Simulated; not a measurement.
Ionisation ladder of americium, from Am LXVII to Am LXXXVIII. Each ion is in the ground configuration listed by NIST, and IE = E(next ion) - E(this ion). Calculated with a radial shooting solver on a logarithmic mesh with Libxc functionals: non-relativistic Kohn-Sham, PBE, spin-polarised, spherical densities, point nucleus; open shells are filled with parallel spins first (spin-orbit coupling, left out, can overturn this in heavy ions); relativity is left out, which matters for an element this heavy.

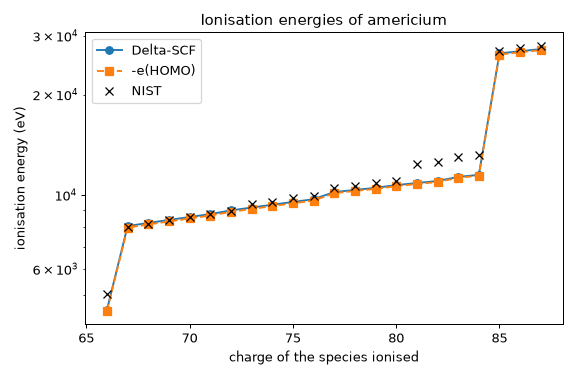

| species | configuration | E (hartree) | IE, Delta-SCF (eV) | -e(HOMO) (eV) | HOMO | IE, NIST (eV) | kind | error (eV) |
|---|---|---|---|---|---|---|---|---|
| Am LXVII | [Ar] 3d10 4s1 | -23840.5580 | 4526.0 | 4490.7 | 4s up | 5050 | theory | -524.0 |
| Am LXVIII | [Ar] 3d10 | -23674.2298 | 8072.5 | 7986.6 | 3d | 8040 | theory | +32.5 |
| Am LXIX | [Ar] 3d9 | -23377.5698 | 8244.9 | 8158.6 | 3d down | 8210 | theory | +34.9 |
| Am LXX | [Ar] 3d8 | -23074.5758 | 8418.0 | 8331.3 | 3d down | 8390 | theory | +28.0 |
| Am LXXI | [Ar] 3d7 | -22765.2216 | 8591.5 | 8504.7 | 3d down | 8590 | theory | +1.5 |
| Am LXXII | [Ar] 3d6 | -22449.4883 | 8765.3 | 8678.4 | 3d down | 8770 | theory | -4.7 |
| Am LXXIII | [Ar] 3d5 | -22127.3681 | 8990.4 | 8900.6 | 3d up | 8950 | theory | +40.4 |
| Am LXXIV | [Ar] 3d4 | -21796.9787 | 9170.3 | 9080.2 | 3d up | 9380 | theory | -209.7 |
| Am LXXV | [Ar] 3d3 | -21459.9761 | 9350.9 | 9260.5 | 3d up | 9560 | theory | -209.1 |
| Am LXXVI | [Ar] 3d2 | -21116.3359 | 9532.0 | 9441.4 | 3d up | 9770 | theory | -238.0 |
| Am LXXVII | [Ar] 3d1 | -20766.0413 | 9713.2 | 9622.6 | 3d up | 9960 | theory | -246.8 |
| Am LXXVIII | [Ar] | -20409.0871 | 10205.5 | 10128.6 | 3p | 10490 | theory | -284.5 |
| Am LXXIX | [Ne] 3s2 3p5 | -20034.0406 | 10358.3 | 10282.2 | 3p down | 10650 | theory | -291.7 |
| Am LXXX | [Ne] 3s2 3p4 | -19653.3788 | 10508.5 | 10434.0 | 3p down | 10830 | theory | -321.5 |
| Am LXXXI | [Ne] 3s2 3p3 | -19267.1982 | 10707.2 | 10629.0 | 3p up | 11000 | theory | -292.8 |
| Am LXXXII | [Ne] 3s2 3p2 | -18873.7172 | 10862.5 | 10785.1 | 3p up | 12400 | theory | -1537.5 |
| Am LXXXIII | [Ne] 3s2 3p1 | -18474.5284 | 11015.1 | 10939.4 | 3p up | 12600 | theory | -1584.9 |
| Am LXXXIV | [Ne] 3s2 | -18069.7319 | 11331.1 | 11264.1 | 3s | 13000 | theory | -1668.9 |
| Am LXXXV | [Ne] 3s1 | -17653.3231 | 11491.1 | 11423.8 | 3s up | 13190 | theory | -1698.9 |
| Am LXXXVI | [Ne] | -17231.0347 | 26582 | 26378 | 2p | 27110 | theory | -527.8 |
| Am LXXXVII | [He] 2s2 2p5 | -16254.1581 | 26988 | 26786 | 2p down | 27550 | theory | -562.5 |
| Am LXXXVIII | [He] 2s2 2p4 | -15262.3841 | 27385 | 27188 | 2p down | 28040 | theory | -655.4 |

Reference values: NIST Atomic Spectra Database (exp. = measured, semi-emp. = semi-empirical, theory = theoretical value adopted there). The ionisation energy per charge of the ion left behind rises most, in proportion, at Am LXXXVI ([Ne]), from 135.19 to 309.09 eV. Relativity is left out here, which matters for elements this heavy. Open shells are spherical and high-spin; term and fine-structure splittings are not resolved.

Timing: 23 timed runs behind this needed 0.08 to 0.17 s of wall time each (median 0.1 s), on one thread (processor not recorded).
